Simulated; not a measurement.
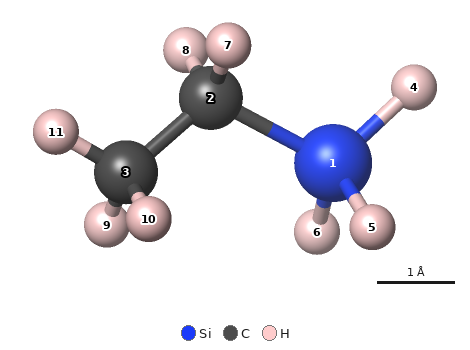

*The starting structure (ball-and-stick view, seen at a tilt; atoms are numbered from 1 in the order of the input).*

Bond lengths as drawn: C–C 1.53 Å, C–H 1.09 to 1.10 Å, C–Si 1.87 Å and H–Si 1.49 Å.

Geometry relaxation of C2H8Si

The run: geometry relaxation of C2H8Si. Method and program: RKS PBE0-D4/def2-TZVP.

Figures and captions count atoms from 1; the log counts them from 0 in places.

## The input
```yaml
crystal:
  periodic: [false, false, false]
  atoms:
    - {symbol: Si, position_ang: [0.424972, -0.264647, 1.211477]}
    - {symbol: C, position_ang: [0.467538, -0.617458, -0.627882]}
    - {symbol: C, position_ang: [-0.576336, -1.636967, -1.074060]}
    - {symbol: H, position_ang: [1.444560, 0.751744, 1.594954]}
    - {symbol: H, position_ang: [-0.914062, 0.248938, 1.619234]}
    - {symbol: H, position_ang: [0.689012, -1.504259, 1.994447]}
    - {symbol: H, position_ang: [0.324924, 0.334448, -1.149495]}
    - {symbol: H, position_ang: [1.474962, -0.962299, -0.884989]}
    - {symbol: H, position_ang: [-0.439795, -2.598423, -0.571895]}
    - {symbol: H, position_ang: [-1.589648, -1.293524, -0.849807]}
    - {symbol: H, position_ang: [-0.523500, -1.818682, -2.150476]}
basis:
  gaussian: {orbitals: def2-TZVP}
hamiltonian: {xc: pbe0, dispersion: d4}
relax: {f_tol: 0.005, max_steps: 200}
```

Machine: 8 threads of Intel Xeon, 31 GiB of memory available, shared host.

Launch command:
```bash
dft run in.yaml --threads 8 --pin off --events-out ev --progress --plain --max-ram 19148MiB
```

## What the program printed
```
Functional definition: PBE0
  name "PBE0"
  cite "Adamo & Barone, J. Chem. Phys. 110, 6158 (1999) doi:10.1063/1.478522"
  cite "Perdew, Burke & Ernzerhof, Phys. Rev. Lett. 77, 3865 (1996) doi:10.1103/PhysRevLett.77.3865"
  parent pbe
  parameter a = 0.25
  parameter kappa = 0.804
  parameter beta = 0.06672455060314922
  exchange = (1 - a)*pbe_x(kappa = kappa, mu = beta*pi^2/3) + a*exact_x
  correlation = pbe_c(beta = beta)
980 factors; their error is unknown
mean field evaluation 1: about -10070.0388 eV, gradient 5.5e1 eV
mean field evaluation 2: about -10065.6988 eV, gradient 6.6e1 eV
mean field evaluation 4: about -10077.0045 eV, gradient 1.6e0 eV
mean field evaluation 8: about -10077.0334 eV, gradient 5.2e-2 eV
mean field -10077.03336984 eV, -370.3241458830 hartree, gradient 8.0e-6 eV, S^2 0.000000; 0 other end points of the search recorded, 0 dependent functions left out
the calculation of the forces begins
reference -10077.03340194 eV, -370.3241470627 hartree; 17, 17 occupied and 130, 130 virtual orbitals, 980 factors
relax step   1: F+E_penalty+E_count = -10077.18109683 eV  Δ(F+E_penalty+E_count) = +0.000e0 eV  max|allowed force component| = 1.450e-1 eV/Å  Δτ_max = 0.0000 Å  (25 SCF iters, accepted)
these checks for a lower state are left out or cut short: starts, cluster_reference, orbital_swaps, neighbouring_geometries, increment
980 factors; their error is unknown
mean field evaluation 16: about -10077.0106 eV, gradient 4.8e-1 eV
mean field -10077.03411495 eV, -370.3241732653 hartree, gradient 1.7e-5 eV, S^2 0.000000; 0 other end points of the search recorded, 0 dependent functions left out
the calculation of the forces begins
reference -10077.03414708 eV, -370.3241744461 hartree; 17, 17 occupied and 130, 130 virtual orbitals, 980 factors
relax step   2: F+E_penalty+E_count = -10077.18188521 eV  Δ(F+E_penalty+E_count) = -7.884e-4 eV  max|allowed force component| = 2.505e-2 eV/Å  Δτ_max = 0.0071 Å  (30 SCF iters, accepted)
these checks for a lower state are left out or cut short: starts, cluster_reference, orbital_swaps, neighbouring_geometries, increment
980 factors; their error is unknown
mean field -10077.03419808 eV, -370.3241763205 hartree, gradient 1.7e-5 eV, S^2 0.000000; 0 other end points of the search recorded, 0 dependent functions left out
the calculation of the forces begins
reference -10077.03423022 eV, -370.3241775014 hartree; 17, 17 occupied and 130, 130 virtual orbitals, 980 factors
relax step   3: F+E_penalty+E_count = -10077.18194087 eV  Δ(F+E_penalty+E_count) = -5.567e-5 eV  max|allowed force component| = 6.342e-3 eV/Å  Δτ_max = 0.0024 Å  (30 SCF iters, accepted)
these checks for a lower state are left out or cut short: starts, cluster_reference, orbital_swaps, neighbouring_geometries, increment
980 factors; their error is unknown
mean field evaluation 32: about -10077.0340 eV, gradient 3.6e-1 eV
mean field -10077.03421631 eV, -370.3241769903 hartree, gradient 1.7e-5 eV, S^2 0.000000; 0 other end points of the search recorded, 0 dependent functions left out
the calculation of the forces begins
reference -10077.03424844 eV, -370.3241781710 hartree; 17, 17 occupied and 130, 130 virtual orbitals, 980 factors
relax step   4: F+E_penalty+E_count = -10077.18196688 eV  Δ(F+E_penalty+E_count) = -2.601e-5 eV  max|allowed force component| = 2.622e-3 eV/Å  Δτ_max = 0.0064 Å  (30 SCF iters, accepted)
these checks for a lower state are left out or cut short: starts, cluster_reference, orbital_swaps, neighbouring_geometries, increment
980 factors; their error is unknown
mean field -10077.03421947 eV, -370.3241771063 hartree, gradient 1.7e-5 eV, S^2 0.000000; 0 other end points of the search recorded, 0 dependent functions left out
the calculation of the forces begins
reference -10077.03425160 eV, -370.3241782870 hartree; 17, 17 occupied and 130, 130 virtual orbitals, 980 factors
relax step   5: F+E_penalty+E_count = -10077.18197456 eV  Δ(F+E_penalty+E_count) = -7.685e-6 eV  max|allowed force component| = 1.865e-3 eV/Å  Δτ_max = 0.0053 Å  (30 SCF iters, accepted)
980 factors; their error is unknown
mean field evaluation 64: about -10077.0342 eV, gradient 8.0e-6 eV
```

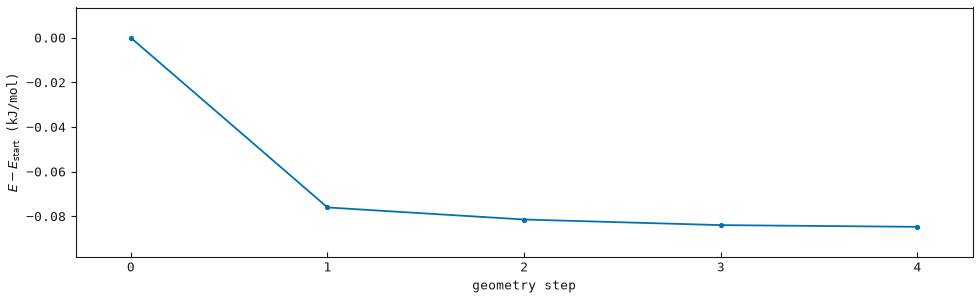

*Progress of the relaxation, step by step (the first geometry is step 0 here and step 1 in the log).*

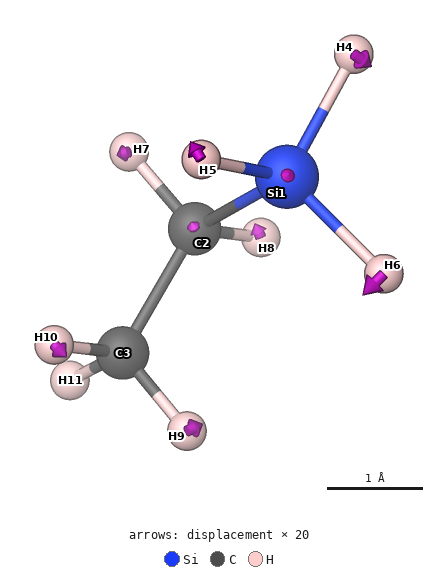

*The starting structure with the displacements as pink arrows, magnified 20 times (ball-and-stick view, seen at a tilt). The two geometries are laid on each other by the best rigid fit.*

After 4 geometry steps the energy has fallen by 0.08 kJ/mol. Largest force component: 0.15 eV/Å at the start, 0.0019 eV/Å at the end. H6 moves most after the best rigid fit: 0.016 Å. By element the largest moves are H 0.016 Å, Si 0.006 Å, C 0.005 Å. (Atoms are counted from 1 in the order of the input.)

```
mean field -10077.03421947 eV, -370.3241771063 hartree, gradient 1.7e-5 eV, S^2 0.000000; 1 other end points of the search recorded, 0 dependent functions left out
the calculation of the forces begins
reference -10077.03425160 eV, -370.3241782870 hartree; 17, 17 occupied and 130, 130 virtual orbitals, 980 factors
Total energy: -10077.18200669 eV, -370.3296081866 hartree
Atom 0 at     0.422858    -0.262904     1.216750 Å, force    -0.000416    -0.000886    -0.000912 eV/Å
Atom 1 at     0.465231    -0.613207    -0.626278 Å, force     0.000718    -0.000506     0.001865 eV/Å
Atom 2 at    -0.574469    -1.637324    -1.072149 Å, force     0.000878     0.000253     0.000436 eV/Å
Atom 3 at     1.453788     0.742075     1.594987 Å, force    -0.000200    -0.000205    -0.000407 eV/Å
Atom 4 at    -0.913997     0.259694     1.614438 Å, force     0.000243     0.000443    -0.000082 eV/Å
Atom 5 at     0.676538    -1.512021     1.987331 Å, force    -0.000035     0.000179     0.000272 eV/Å
Atom 6 at     0.321582     0.334267    -1.156713 Å, force    -0.000317     0.000062     0.000001 eV/Å
Atom 7 at     1.473628    -0.953939    -0.884778 Å, force    -0.000578     0.000579    -0.000806 eV/Å
Atom 8 at    -0.429137    -2.597571    -0.570352 Å, force    -0.000281    -0.000036    -0.000079 eV/Å
Atom 9 at    -1.589154    -1.301378    -0.842960 Å, force    -0.000151     0.000159    -0.000077 eV/Å
Atom 10 at    -0.524241    -1.818823    -2.148768 Å, force     0.000138    -0.000042    -0.000211 eV/Å
Dipole moment:     0.006671    -0.033379    -0.187040 e Å
```

## Trajectory as extended XYZ (Å, eV, eV/Å), 5 frames, from step=1 to step=5
```
11
Properties=species:S:1:pos:R:3:forces:R:3 step=1 energy=-10077.18110
Si    0.4250   -0.2646    1.2115   -0.0106   0.0257   0.1450
C     0.4675   -0.6175   -0.6279   -0.0013  -0.0208   0.0224
C    -0.5763   -1.6370   -1.0741   -0.0112   0.0140  -0.0253
H     1.4446    0.7517    1.5950   -0.0021  -0.0138  -0.0317
H    -0.9141    0.2489    1.6192    0.0114  -0.0086  -0.0351
H     0.6890   -1.5043    1.9944    0.0034  -0.0109  -0.0213
H     0.3249    0.3344   -1.1495    0.0090  -0.0056  -0.0482
H     1.4750   -0.9623   -0.8850   -0.0064   0.0204  -0.0127
H    -0.4398   -2.5984   -0.5719    0.0078   0.0111   0.0040
H    -1.5896   -1.2935   -0.8498    0.0016  -0.0047   0.0054
H    -0.5235   -1.8187   -2.1505   -0.0016  -0.0068  -0.0026
11
Properties=species:S:1:pos:R:3:forces:R:3 step=2 energy=-10077.18188
Si    0.4241   -0.2651    1.2169   -0.0051   0.0152   0.0251
C     0.4666   -0.6157   -0.6246   -0.0038  -0.0075  -0.0128
C    -0.5762   -1.6354   -1.0728   -0.0003  -0.0019  -0.0035
H     1.4478    0.7499    1.5899   -0.0063  -0.0078   0.0025
H    -0.9173    0.2488    1.6130    0.0111  -0.0036   0.0030
H     0.6889   -1.5099    1.9912   -0.0029   0.0043  -0.0037
H     0.3252    0.3332   -1.1528    0.0048   0.0032  -0.0081
H     1.4740   -0.9591   -0.8828    0.0026   0.0024  -0.0054
H    -0.4376   -2.5956   -0.5692   -0.0008  -0.0024   0.0000
H    -1.5901   -1.2939   -0.8482    0.0006  -0.0011   0.0021
H    -0.5228   -1.8185   -2.1490    0.0000  -0.0007   0.0008
11
Properties=species:S:1:pos:R:3:forces:R:3 step=3 energy=-10077.18194
Si    0.4237   -0.2641    1.2173   -0.0001   0.0019   0.0039
C     0.4665   -0.6155   -0.6251   -0.0024   0.0007  -0.0063
C    -0.5761   -1.6357   -1.0730   -0.0007  -0.0010   0.0013
H     1.4479    0.7493    1.5919   -0.0006  -0.0015   0.0012
H    -0.9166    0.2497    1.6150    0.0019   0.0006   0.0005
H     0.6874   -1.5094    1.9906   -0.0011  -0.0003  -0.0013
H     0.3258    0.3328   -1.1550    0.0006   0.0011  -0.0016
H     1.4740   -0.9588   -0.8837    0.0021   0.0002   0.0011
H    -0.4368   -2.5960   -0.5697    0.0003  -0.0010   0.0002
H    -1.5899   -1.2948   -0.8474   -0.0002  -0.0010   0.0004
H    -0.5233   -1.8187   -2.1493    0.0004   0.0004   0.0006
11
Properties=species:S:1:pos:R:3:forces:R:3 step=4 energy=-10077.18197
Si    0.4232   -0.2634    1.2170    0.0004   0.0007  -0.0017
C     0.4659   -0.6142   -0.6260   -0.0010  -0.0003   0.0026
C    -0.5753   -1.6366   -1.0725    0.0020   0.0007  -0.0006
H     1.4508    0.7454    1.5936    0.0005  -0.0002   0.0008
H    -0.9152    0.2551    1.6147   -0.0001   0.0005   0.0003
H     0.6816   -1.5109    1.9886   -0.0006  -0.0006  -0.0002
H     0.3239    0.3337   -1.1562   -0.0007  -0.0009  -0.0004
H     1.4739   -0.9563   -0.8841   -0.0006   0.0002  -0.0006
H    -0.4325   -2.5969   -0.5701    0.0005  -0.0002   0.0004
H    -1.5896   -1.2985   -0.8447   -0.0001   0.0005   0.0005
H    -0.5240   -1.8186   -2.1489   -0.0002  -0.0006  -0.0010
11
Properties=species:S:1:pos:R:3:forces:R:3 step=5 energy=-10077.18197
Si    0.4229   -0.2629    1.2167   -0.0004  -0.0009  -0.0009
C     0.4652   -0.6132   -0.6263    0.0007  -0.0005   0.0019
C    -0.5745   -1.6373   -1.0721    0.0009   0.0003   0.0004
H     1.4538    0.7421    1.5950   -0.0002  -0.0002  -0.0004
H    -0.9140    0.2597    1.6144    0.0002   0.0004  -0.0001
H     0.6765   -1.5120    1.9873    0.0000   0.0002   0.0003
H     0.3216    0.3343   -1.1567   -0.0003   0.0001   0.0000
H     1.4736   -0.9539   -0.8848   -0.0006   0.0006  -0.0008
H    -0.4291   -2.5976   -0.5704   -0.0003   0.0000  -0.0001
H    -1.5892   -1.3014   -0.8430   -0.0002   0.0002  -0.0001
H    -0.5242   -1.8188   -2.1488    0.0001   0.0000  -0.0002
```

## Results in brief

- outcome: converged
- total energy: −10077.1820 eV
- mean-field energy: −10077.0343 eV
- dispersion energy: −0.1478 eV
- SCF solution under orbital rotations: stable
- largest force (length of the vector) at the end: 0.002 eV/Å
- dipole moment: 0.91 D
- wall time: 3.1 s (CPU time 19 s)
- peak memory: 0.63 GiB
